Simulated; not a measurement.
# InSb: crystal structure

InSb in the cubic space group F4̄3m; a = 6.450 Å. Cell and atoms were relaxed with LDA.

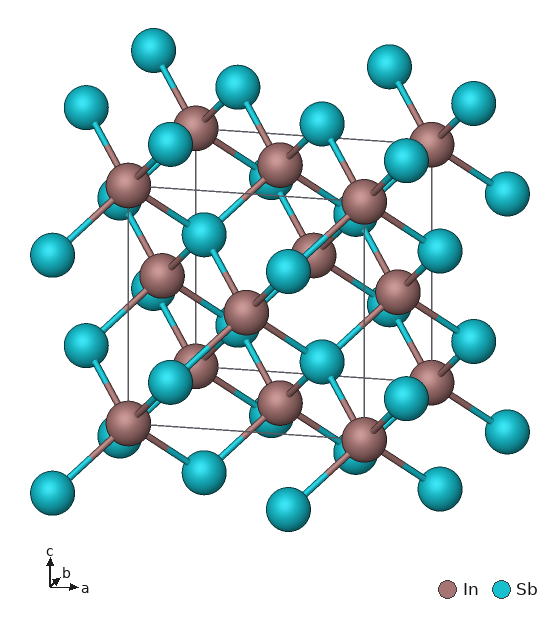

The frame is the conventional cell. Atoms beyond the cell are drawn where they complete the neighbours of those inside.

## Read from the plot

1. By how many Sb atoms is In surrounded, and in which shape?
2. And seen from Sb: to which atoms is it bound?
3. Which formula do these two numbers give?

## Answers

1. Four Sb, at the corners of a regular tetrahedron, 2.79 Å away.
2. To four In.
3. Each In has 4 bonds to Sb and each Sb has 4 to In, so there is 4/4 = 1 Sb for each In: InSb.

The run (cell relaxation, LDA, InSb, 2 atoms, k-mesh 10×10×10, cutoff 420 eV) took 12 s on 4 threads of Intel Xeon Platinum 8488C (Sapphire Rapids), shared host.
